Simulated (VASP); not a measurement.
# Phonons of AuSb₂

AuSb₂, cubic, space group Fm3̄m (No. 225), with a = 6.768 Å. Frequencies computed with PBEsol in VASP from the forces in 2 × 2 × 2 supercells with displaced atoms (a plane-wave cutoff of 350 eV and 4 × 4 × 4 k-points in the supercell). The density of states is smoothed a little.

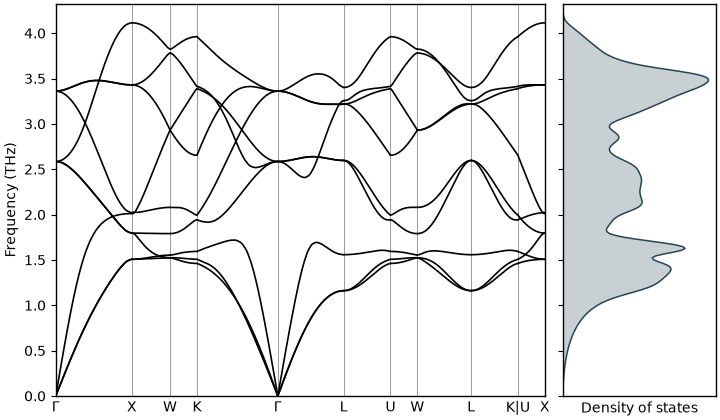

**What is the highest frequency on the path, in THz and in cm⁻¹?** 4.11 THz, which is 137 cm⁻¹.

**How many atoms does the primitive cell hold, judging by the number of branches?** Three: there are 9 branches, three for each atom.

**Which of the acoustic branches coincide along a line from Γ?** Along Γ–X, for example, the two lowest branches coincide: they are the transverse acoustic pair, which reaches 1.51 THz at X.

**What do the slopes of the acoustic branches at Γ tell?** The slopes of the acoustic branches next to Γ give speeds of sound towards X of 1.4 km/s for the two transverse waves and 3.3 km/s for the longitudinal one.

Measured cost: 8.2 min on 4 MPI ranks of Intel Xeon 6975P-C (Granite Rapids), shared host (VASP, finite displacements, PBEsol, Sb2Au, 24 atoms, k-mesh 4×4×4, cutoff 350 eV).
